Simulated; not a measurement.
**Ag3SI (Pm-3m): a soft mode frozen in**

Aim: this structure of Ag3SI (Pm-3m) is to be tested for unstable modes, and one is followed downhill.

Method: DFT PBEsol, scalar-relativistic, plane waves, PAW; PAW set soft_1.

**1. The structure**

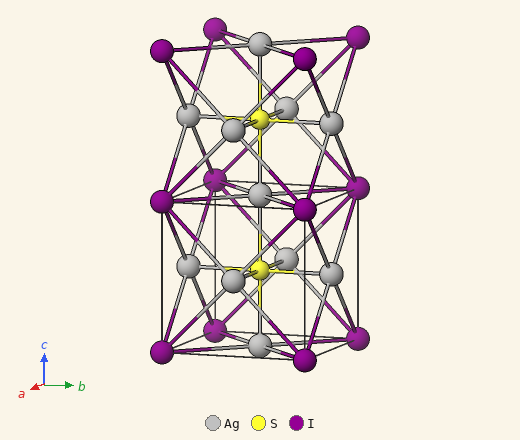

Start, viewed slightly off an axis; silver light grey, sulfur yellow, iodine purple. 1×1×2 cells are drawn. Some periodic images of atoms are drawn too.

Coordinates:

```cif
data_structure
_symmetry_space_group_name_H-M 'P 1'
_symmetry_Int_Tables_number 1
_cell_length_a 4.8694
_cell_length_b 4.8694
_cell_length_c 4.8694
_cell_angle_alpha 90.000
_cell_angle_beta 90.000
_cell_angle_gamma 90.000
_cell_volume 115.46
loop_
_atom_site_label
_atom_site_type_symbol
_atom_site_fract_x
_atom_site_fract_y
_atom_site_fract_z
_atom_site_occupancy
Ag1 Ag 0.50000 0.50000 0.00000 1
Ag2 Ag 0.00000 0.50000 0.50000 1
Ag3 Ag 0.50000 0.00000 0.50000 1
S4 S 0.50000 0.50000 0.50000 1
I5 I 0.00000 0.00000 0.00000 1
```

**2. The dispersion**

The cell comes from relaxations at this level that are not shown. Stability and thermal properties need the whole zone. Linear response on a 2×2×2 q mesh gives force constants as far as a supercell of that size would, and the tensors from the zone-centre run are typed in so that the long-range dipole term is interpolated apart.

Contents of input.yaml:

```yaml
crystal:
  lattice:
    - [4.8693896485, 0.0, 0.0]
    - [0.0, 4.8693896485, 0.0]
    - [0.0, 0.0, 4.8693896485]
  atoms:
    - { symbol: Ag, position: [0.5, 0.5, 0.0] }
    - { symbol: Ag, position: [0.0, 0.5, 0.5] }
    - { symbol: Ag, position: [0.5, 0.0, 0.5] }
    - { symbol: S, position: [0.5, 0.5, 0.5] }
    - { symbol: I, position: [0.0, 0.0, 0.0] }
kpoints:
  mp_grid: { grid: [8, 8, 8] }
hamiltonian:
  xc: pbesol
  pseudopotentials: { kind: paw, paw: { folder: soft_1 }, xc_functional: pbe }
scf:
  occupations: { method: fixed }
output:
  eigenvalues: true
phonons:
  method: dfpt
  qmesh: [2, 2, 2]
  temperatures: { t_max: 1000, t_step: 50 }
  qpath:
    path:
      - [[0.0, 0.0, 0.0], [0.0, 0.5, 0.0], [0.5, 0.5, 0.0], [0.0, 0.0, 0.0], [0.5, 0.5, 0.5], [0.0, 0.5, 0.0]]
      - [[0.5, 0.5, 0.5], [0.5, 0.5, 0.0]]
    npoints: 10
  non_analytic_term:
    high_frequency_dielectric_tensor: [[8.9292, 0.0, 0.0], [0.0, 8.9292, 0.0], [0.0, 0.0, 8.9292]]
    born_effective_charges:
      - { species: Ag, tensor: [[1.3068, 0.0, 0.0], [0.0, 1.3068, 0.0], [0.0, 0.0, 1.2488]] }
      - { species: Ag, tensor: [[1.2488, 0.0, 0.0], [0.0, 1.3068, 0.0], [0.0, 0.0, 1.3068]] }
      - { species: Ag, tensor: [[1.3068, 0.0, 0.0], [0.0, 1.2488, 0.0], [0.0, 0.0, 1.3068]] }
      - { species: S, tensor: [[-1.521, 0.0, 0.0], [0.0, -1.521, 0.0], [0.0, 0.0, -1.521]] }
      - { species: I, tensor: [[-2.3413, 0.0, 0.0], [0.0, -2.3413, 0.0], [0.0, 0.0, -2.3413]] }
    source: "zone-centre run at this cell"
```

Command:

```bash
$ dft run input.yaml --threads 4 --pin off --max-ram 10240MiB --backend cpu --events-out ev --progress --plain --runs-dir out
```

Numbers of over 12 decimals in the logs are rounded to 6 here.

Log:

```text
Engine: dft, aarch64-unknown-linux-gnu
Pseudopotentials: kind: paw
Pseudopotential: Ag, paw, valence charge 19, recommended cutoff 420 eV (normal), soft_1/Ag.paw
Pseudopotential: S, paw, valence charge 6, recommended cutoff 420 eV (normal), soft_1/S.paw
Pseudopotential: I, paw, valence charge 17, recommended cutoff 420 eV (normal), soft_1/I.paw
Functional definition: PBEsol
  exchange = pbesol_x
  correlation = pbesol_c
Crystal: 5 atoms, lattice volume = 115.458 Å³
Basis set: ecut = 420 eV, 2301 PW (Γ), exchange–correlation on 72×72×72 points (8 copies of the dense FFT grid, shifted against one another)
Bands: 48, of which v1, the nominal top of the filled ones, is band 40 counted from 1 (39 counted from 0)
Symmetry: 48 space group operations
k-points: 35 of 512
Non-local potential: Ag, projectors of the file, l = 0: 3, l = 1: 2, l = 2: 2, l = 3: 1
Non-local potential: S, projectors of the file, l = 0: 2, l = 1: 2, l = 2: 1
Non-local potential: I, projectors of the file, l = 0: 2, l = 1: 2, l = 2: 2, l = 3: 1
PAW form: soft (Blöchl's): semilocal exchange-correlation on the pseudo side does not see the compensation charge
PAW frozen core: Ag, regenerated for the run's functional, and the local potential with it (the file was generated under x = pbe(κ = 0.804, μ = 0.219515), c = pbe(β = 0.066725))
PAW frozen core: S, regenerated for the run's functional, and the local potential with it (the file was generated under x = pbe(κ = 0.804, μ = 0.219515), c = pbe(β = 0.066725))
PAW frozen core: I, regenerated for the run's functional, and the local potential with it (the file was generated under x = pbe(κ = 0.804, μ = 0.219515), c = pbe(β = 0.066725))
PAW one-centre angular grid: Ag, 590 points (default); XC on 64 Gauss nodes
PAW one-centre angular grid: S, 110 points (default); XC on 64 Gauss nodes
PAW one-centre angular grid: I, 590 points (default); XC on 64 Gauss nodes
Initial density: superposition of atomic densities (chi_scale 0.1, normalization cell, long waves kept (reshape's long-wave potential 0.01 eV rms))
Initial wavefunctions: pseudopotential atomic-orbital guess
Functional: x = pbesol(κ = 0.804, μ = 0.123457), c = pbesol(β = 0.046)
SCF iter   1: F=—  HF=-30885.376150 eV  |F-HF|=—  |Δ(HF+E_count)|=         —  Δρ=3.76e-2  dr2=4.37e0  ethr=3.10e-3  ⟨swp⟩=5.0  Hψ=5621  notcnv=0  defer=184
preconditioner: auto → Resta (q_TF=auto, 2.566 Å⁻¹)  ε∞=7.3  [insulator: Δε(μ)=0.107 eV  Ē_g=9.351 eV  n_scr=26 (ndim 8)  ℏωp=23.4 eV  f_vac=0.010  ε∞_Penn≈7.3]
SCF iter   2: F=—  HF=-30884.324578 eV  |F-HF|=—  |Δ(HF+E_count)|=    1.05e0  Δρ=1.55e-2  dr2=7.14e-1  ethr=3.10e-3  ⟨swp⟩=2.6  Hψ=2881  notcnv=0  defer=194
SCF iter   3: F=—  HF=-30884.134904 eV  |F-HF|=—  |Δ(HF+E_count)|=   1.90e-1  Δρ=4.75e-3  dr2=3.17e-2  ethr=8.92e-4  ⟨swp⟩=2.7  Hψ=2802  notcnv=0  defer=203
SCF iter   4: F=—  HF=-30884.136289 eV  |F-HF|=—  |Δ(HF+E_count)|=   1.39e-3  Δρ=1.94e-3  dr2=4.19e-3  ethr=3.96e-5  ⟨swp⟩=2.9  Hψ=2550  notcnv=0  defer=205
SCF iter   5: F=—  HF=-30884.137448 eV  |F-HF|=—  |Δ(HF+E_count)|=   1.16e-3  Δρ=6.80e-4  dr2=6.67e-4  ethr=5.24e-6  ⟨swp⟩=2.1  Hψ=2523  notcnv=0  defer=205
SCF iter   6: F=—  HF=-30884.137297 eV  |F-HF|=—  |Δ(HF+E_count)|=   1.51e-4  Δρ=1.71e-4  dr2=6.55e-5  ethr=8.33e-7  ⟨swp⟩=2.0  Hψ=2579  notcnv=0  defer=205
SCF iter   7: F=—  HF=-30884.137296 eV  |F-HF|=—  |Δ(HF+E_count)|=   7.90e-7  Δρ=4.79e-5  dr2=5.81e-6  ethr=8.19e-8  ⟨swp⟩=2.8  Hψ=3045  notcnv=0  defer=199
SCF iter   8: F=—  HF=-30884.137297 eV  |F-HF|=—  |Δ(HF+E_count)|=   1.56e-6  Δρ=1.39e-5  dr2=2.66e-7  ethr=7.26e-9  ⟨swp⟩=2.0  Hψ=2625  notcnv=0  defer=188
SCF iter   9: F=—  HF=-30884.137298 eV  |F-HF|=—  |Δ(HF+E_count)|=   1.60e-7  Δρ=2.32e-6  dr2=7.78e-9  ethr=3.33e-10  ⟨swp⟩=2.0  Hψ=2241  notcnv=0  defer=188
SCF iter  10: F=—  HF=-30884.137298 eV  |F-HF|=—  |Δ(HF+E_count)|=   2.48e-9  Δρ=8.22e-7  dr2=1.06e-9  ethr=9.73e-12  ⟨swp⟩=2.0  Hψ=2575  notcnv=0  defer=189
SCF iter  11: F=—  HF=-30884.137298 eV  |F-HF|=—  |Δ(HF+E_count)|=  2.18e-11  Δρ=2.74e-7  dr2=8.31e-11  ethr=1.32e-12  ⟨swp⟩=2.0  Hψ=2277  notcnv=0  defer=189
SCF iter  12: F=-30884.137298 eV  HF=-30884.137298 eV  |F-HF|=7.28e-12  |Δ(HF+E_count)|=  3.64e-12  Δρ=4.04e-8  dr2=1.84e-12  ethr=1.00e-12  ⟨swp⟩=16.9  Hψ=11303  notcnv=0
SCF 1 converged in 12 iterations: F = -30884.137298 eV  dr2 = 1.84e-12
  greatest PAW one-centre occupation: 1.001 electrons in one spin orbital (limit 2), on the Ag atom at site 2 (counted from 0), in its partial waves of l = 0
NSCF: frozen V_eff on 35 k-points
NSCF: frozen V_eff on 125 k-points
DFPT response loops at q = (0, 0, 0) (fractional): preconditioner auto → Resta (q_TF=auto, 2.566 Å⁻¹)  ε∞=9.2 (no band partly filled); β = 1.00, the filter's whole step (`scf.mixing.beta` (0.50) is not read by the response loops at its default; to damp them type it under 1.00, their step now; it binds the ground state too); Broyden in place of MSR1
NSCF: frozen V_eff on 250 k-points
DFPT response loops at q = (0, 0, -0.5) (fractional): mixed as the last ones told, above
NSCF: frozen V_eff on 250 k-points
DFPT response loops at q = (0, -0.5, -0.5) (fractional): mixed as the last ones told, above
NSCF: frozen V_eff on 250 k-points
DFPT response loops at q = (-0.5, -0.5, -0.5) (fractional): mixed as the last ones told, above
SCF converged after 12 iterations
Free energy (F): -30884.137298 eV
Harris-Foulkes:  -30884.137298 eV  (|F-HF|=7.28e-12)
Internal energy: -30884.137298 eV  (E = F + TS)
E sigma→0 (E₀):  -30884.137298 eV
Fermi energy:    10.400882 eV
--- Per-component energies (eV) ---
  E_band       = -1333.087352
  E_kinetic    = 1671.030173
  E_local      = -10183.410399  (includes V_loc(G=0)·N_el)
  E_nonlocal   = 259.500591
  E_hartree    = 4777.845752
  E_xc         = -666.207787
  E_vxc        = -791.819190  (∫ρ·V_xc dr)
  E_paw        = -16963.776619  (= ΣΔE_a)
  E_vpaw       = -1844.078664  (= ΣTr[D̂ρ^β])
  E_aug_tail   = -0.001322  (compensation charges beyond the density's cutoff)
  E_ewald      = -9780.559992
  E_core_change = 1.442306  (= ΣΔE_core)
  E_smearing   = -0.000000  (= −TS)
  E_closure    = -0.000000  (closes the sum)
  Σ components = -30884.137298   (vs F -30884.137298, Δ=0.00e0)
--- Band table (eV; the first three rows and the last of 35) ---
  k-point 0: bands = [... 36 lower, 7.5193, 8.6674, 8.6674, 8.6674, 11.1133, 12.3462, 12.3462, 17.9404, ... 4 higher]
  k-point 1: bands = [... 36 lower, 7.5702, 8.6582, 8.7517, 8.7517, 11.5304, 12.4003, 12.6309, 17.0495, ... 4 higher]
  k-point 2: bands = [... 36 lower, 7.8501, 8.6565, 8.9324, 8.9324, 12.4403, 12.5590, 13.4395, 15.8980, ... 4 higher]
  k-point 34: bands = [... 36 lower, 7.4473, 9.3135, 9.3135, 9.3135, 15.2980, 15.2980, 15.2980, 15.7349, ... 4 higher]
--- Phonons (Γ-DFPT): 4 representative perturbations + reference (Σ response iterations 13) ---
  ASR residual: 5.128e-5 → 0.000e0 eV/Å²; symmetrization residual: 6.249e-6 eV/Å²
  ASR residual per site (eV/Å²): 5.13e-5 5.13e-5 5.13e-5 1.31e-5 4.02e-5
  Γ frequencies (cm⁻¹): -73.09 -73.09 -73.09 -50.70 -50.70 -50.70 0.00 0.00 0.00 29.38 29.38 29.38 306.47 306.47 306.47
--- Phonons (arbitrary-q DFPT): 4 irreducible q on the 2×2×2 mesh ---
  q = [0.0000, 0.0000, 0.0000] (star 1, of the zone-centre solve; hermiticity 1.38e-6, symmetrization 7.09e-12): -73.09 -73.09 -73.09 -50.70 -50.70 -50.70 -0.00 -0.00 0.00 29.38 29.38 29.38 306.47 306.47 306.47
  q = [0.0000, 0.0000, -0.5000] (star 3, 9 solved perturbations in 975 linear systems a pass and spin channel, the states on 125 of 512 k-point pairs; hermiticity 1.82e-6, symmetrization 8.03e-12): -63.62 -63.62 -48.28 -40.71 -40.71 -24.91 -24.91 -17.55 41.47 41.47 62.95 152.97 267.92 308.45 308.45
  q = [0.0000, -0.5000, -0.5000] (star 3, 9 solved perturbations in 975 linear systems a pass and spin channel, the states on 125 of 512 k-point pairs; hermiticity 1.66e-6, symmetrization 1.59e-12): -51.39 -48.20 -48.20 -39.69 -39.69 -39.65 9.77 13.60 13.60 33.14 148.09 155.91 252.67 252.67 305.57
  q = [-0.5000, -0.5000, -0.5000] (star 1, 4 solved perturbations in 350 linear systems a pass and spin channel, the states on 125 of 512 k-point pairs; hermiticity 1.91e-6, symmetrization 1.60e-11): -38.51 -38.51 -38.51 -36.86 -36.86 -36.86 50.18 50.18 50.18 148.03 148.03 158.89 258.85 258.85 258.85
  sum rule: each row above includes the acoustic sum rule's correction from the zone centre's row sums; it moved no ω² by more than (0.36 cm⁻¹)²
  mesh force constants: q→R imaginary residual 7.62e-18; ASR residual 5.128e-5 → 0.000e0 eV/Å²; symmetrization residual 1.421e-14 eV/Å²
  interpolated dispersion: 63 rows × 15 modes
  density of states and harmonic sums: on the 14×14×14 q-mesh, interpolated from the force constants of a 2×2×2 supercell (with the dipole–dipole term of supplied tensors)
  largest difference from the sums on the solved wave vectors: F 1.06e-1 eV, S 1.67e-4 and C_V 6.22e-5 eV/K
  zero-point energy: 0.075705 eV/cell   skipped modes (ω ≤ 0): 779, of them read as no rigid motion or as one in doubt: 776 (6.422e0 modes/cell left out, lowest -73.09 cm⁻¹)   left out of the sums: 4.28e-1 of the cell's modes: C_V's classical limit lies that fraction below 3 k_B per atom; for a crystal, a wire or a layer, F and S can be off by more, and a phonons.interpolated_qmesh denser along its periods is the remedy for the sampling
```

Wall time 6.4 min (4 threads of Arm Neoverse V2, shared host); peak memory 1.8 GiB; 25 min of CPU time.

In the SCF lines HF is the Harris–Foulkes energy and dr2 the Hartree energy of the density residual, in eV; the loop may stop once dr2 is under the threshold and the program's other checks hold. Hψ counts applications of the Hamiltonian.

This step gave:

```
gap on the k-mesh                                       : 0.7124 eV
volume per atom                                         : 23.09 Å³
sum-rule residual before enforcement                    : 5.13e-5 eV/Å²
lowest frequency on the path                            : -73.09 cm⁻¹
point group                                             : m-3m
highest frequency on the path or at a solved wavevector : 312.4 cm⁻¹
highest optical mode at the zone centre (no LO-TO term) : 306.5 cm⁻¹
lowest optical zone-centre mode                         : -73.09 cm⁻¹
lowest mode on the q mesh (acoustic modes at Γ apart)   : -73.09 cm⁻¹
```

Frequencies (cm⁻¹) solved at each irreducible wavevector; negative means imaginary. Frequencies by wavevector, by row:

```
q in reciprocal lattice units  star  mode 1  mode 2  mode 3  mode 4  mode 13  mode 14  mode 15
                        0 0 0     1   -73.1   -73.1   -73.1   -50.7    306.5    306.5    306.5
                     0 0 -0.5     3   -63.6   -63.6   -48.3   -40.7    267.9    308.4    308.4
                  0 -0.5 -0.5     3   -51.4   -48.2   -48.2   -39.7    252.7    252.7    305.6
               -0.5 -0.5 -0.5     1   -38.5   -38.5   -38.5   -36.9    258.9    258.9    258.9
```

Interpolated from a 2×2×2 q mesh, with the LO-TO term (at Γ the limit along the path; where Γ stands inside the path, tables give the limit on arrival). Phonon branches along the path, in cm⁻¹:

```
    point  branch 1  branch 2  branch 3  branch 4  branch 12  branch 13  branch 14  branch 15
        Γ       -73       -73       -66       -51         63        306        306        312
        X       -64       -64       -48       -41        153        268        308        308
        M       -51       -48       -48       -40        156        253        253        306
        Γ       -73       -73       -66       -51         63        306        306        312
        R       -38       -38       -38       -37        159        259        259        259
        X       -64       -64       -48       -41        153        268        308        308
jump to R       -38       -38       -38       -37        159        259        259        259
        M       -51       -48       -48       -40        156        253        253        306
```

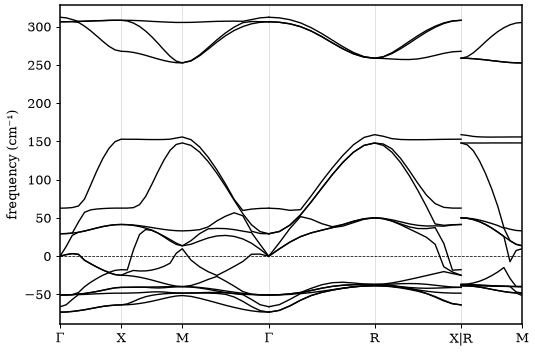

Phonon branches along the path.

Symmetry leaves 4 wavevectors to solve. The lowest mode among them, the acoustic zeros apart, lies at Γ and is imaginary, 73.1i cm⁻¹, so the energy falls along it.

**3. The mode frozen in, largest atomic shift 0 Å**

The mode followed lies at Γ with frequency 73.1i cm⁻¹ and is 3-fold degenerate, the softest among the wavevectors solved. At small amplitude the distorted cell has space group no. 99 by a symmetry search on the positions. The undistorted cell that holds it gives the zero of energy on the same k mesh.

input.yaml, the sections that differ from step 2:

```yaml
scf:
  occupations: { method: gaussian, width: 0.02 }
output:
  forces: true
  stress: true
  eigenvalues: true
# crystal, kpoints, hamiltonian: as in step 2
# phonons: removed
```

Log:

```text
[...]
Crystal: 5 atoms, lattice volume = 115.458 Å³
Basis set: ecut = 420 eV, 2301 PW (Γ), exchange–correlation on 72×72×72 points (8 copies of the dense FFT grid, shifted against one another)
Bands: 48, of which v1, the nominal top of the filled ones, is band 40 counted from 1 (39 counted from 0)
Symmetry: 48 space group operations
[...]
k-points: 35 of 512
[...]
k-point 0: bands = [... 36 lower, 7.5193, 8.6673, 8.6673, 8.6673, 11.1133, 12.3462, 12.3462, 17.9404, ... 3 higher]
  k-point 1: bands = [... 36 lower, 7.5702, 8.6582, 8.7517, 8.7517, 11.5304, 12.4003, 12.6309, 17.0495, ... 3 higher]
  k-point 2: bands = [... 36 lower, 7.8501, 8.6565, 8.9324, 8.9324, 12.4403, 12.5590, 13.4395, 15.8980, ... 3 higher]
  k-point 34: bands = [... 36 lower, 7.4473, 9.3135, 9.3135, 9.3135, 15.2980, 15.2980, 15.2980, 15.7349, ... 3 higher]
[key lines of the parts left out:]
SCF converged after 9 iterations
Free energy (F): -30884.137298 eV
Fermi energy:    10.757582 eV
P = ⅓ Tr σ = 0.0038 GPa (0.038 kbar)
```

Wall time 2.9 s (4 threads); peak memory 0.5 GiB.

Numbers from this step:

* pressure: 0.003819 GPa
* energy from the undistorted cell: 0 meV/atom

At this level the gap is 0.71 eV on the k-mesh of the self-consistent run, which can miss the band edges.

**4. The mode frozen in, largest atomic shift 0.45 Å**

The atoms are moved along the unstable eigenvector, the largest shift by 0.45 Å, with the cell fixed.

input.yaml, the sections that differ from step 3:

```yaml
crystal:
  lattice:
    - [4.8693896485, 0.0, 0.0]
    - [0.0, 4.8693896485, 0.0]
    - [0.0, 0.0, 4.8693896485]
  atoms:
    - { symbol: Ag, position: [0.5, 0.5589066349, 0.0] }
    - { symbol: Ag, position: [0.0, 0.5589066349, 0.5] }
    - { symbol: Ag, position: [0.5, -0.0755013199, 0.5] }
    - { symbol: S, position: [0.5, 0.4075859538, 0.5] }
    - { symbol: I, position: [0.0, -0.0126183068, 0.0] }
# kpoints, hamiltonian, scf, output: as in step 3
```

Log:

```text
[...]
Crystal: 5 atoms, lattice volume = 115.458 Å³
Basis set: ecut = 420 eV, 2301 PW (Γ), exchange–correlation on 72×72×72 points (8 copies of the dense FFT grid, shifted against one another)
Bands: 48, of which v1, the nominal top of the filled ones, is band 40 counted from 1 (39 counted from 0)
Symmetry: 8 space group operations
[...]
k-points: 75 of 512 (time reversal used)
[...]
k-point 0: bands = [... 36 lower, 7.7780, 9.0089, 9.2712, 9.2712, 10.4945, 12.4870, 12.5019, 17.2892, ... 2 higher]
  k-point 1: bands = [... 36 lower, 7.9969, 8.9665, 9.0889, 9.2686, 10.9114, 12.5698, 12.8417, 16.7748, ... 2 higher]
  k-point 2: bands = [... 36 lower, 8.1495, 8.7442, 9.0578, 9.2391, 11.6963, 12.7984, 13.6061, 15.7370, ... 2 higher]
  k-point 74: bands = [... 36 lower, 7.5319, 8.8241, 8.8846, 8.8846, 14.0006, 14.0006, 15.6107, 15.6877, ... 2 higher]
[key lines of the parts left out:]
SCF converged after 10 iterations
Free energy (F): -30884.302481 eV
Fermi energy:    10.396067 eV
P = ⅓ Tr σ = -1.6497 GPa (-16.497 kbar)
```

Run time: 10 s. Hardware: 4 threads; peak memory 0.58 GiB.

This step gave:

```yaml
pressure: -1.650 GPa
gap_on_the_k_mesh: 0.1995 eV
energy_from_the_undistorted_cell: -33.04 meV/atom
```

The energy, extrapolated to zero smearing, is -33.04 meV/atom against the undistorted cell.

The run ends at a pressure of -1.65 GPa, with forces up to 0.67 eV/Å.

**5. Energy along the mode, all amplitudes (two of the runs are shown above)**

An imaginary frequency means negative curvature, so the energy should fall and then rise again as anharmonic terms take over.

Numbers from this step:

| Item | Value |
| --- | --- |
| depth at the lowest point sampled | 33.04 meV/atom |
| largest atomic shift at that point | 0.45 Å |

Energy from the parent against largest atomic shift:

```
largest atomic shift (Å)  energy from the parent (meV/atom)
                   0.000                                  0
                   0.040                             -0.606
                   0.080                              -2.37
                   0.140                              -6.87
                   0.220                              -15.1
                   0.320                              -25.6
                   0.450                              -33.0
                   0.600                              -23.4
```

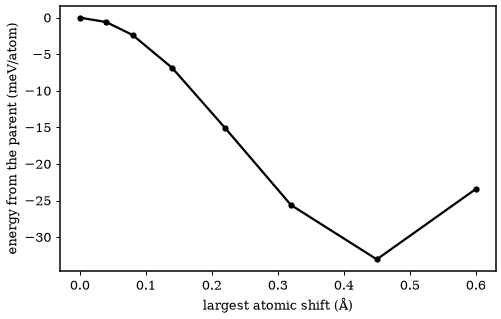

Energy from the parent, plotted against largest atomic shift.

Displacement at unit largest shift by atom:

```
atom  x (Å)  y (Å)  z (Å)  size
 Ag1   0.00   0.64   0.00  0.64
 Ag2   0.00   0.64   0.00  0.64
 Ag3   0.00  -0.82   0.00  0.82
  S4   0.00  -1.00   0.00  1.00
  I5   0.00  -0.14   0.00  0.14
```

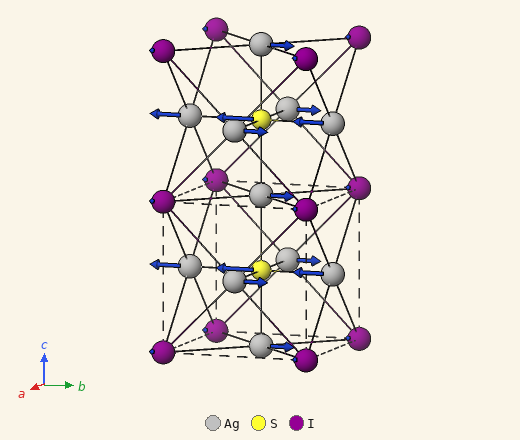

Displacement at unit largest shift as arrows, the longest 1 Å. 1×1×2 cells are drawn. Some periodic images of atoms are drawn too.

The lowest of the steps tried is at 0.45 Å, 33.0 meV/atom below the parent; the bottom of the well need not coincide with a step.

(Part 1 of 3 ends here.)

[Logs are printed without paths, hosts, clocks, repeated set-up lines and the standing remarks that a program may print on its own settings, such as how far it seeks lower states.]

[Hosts, paths, dates, database ids (printed as entryN), source tags and the programs' standing remarks are cut or masked in the printed files.]
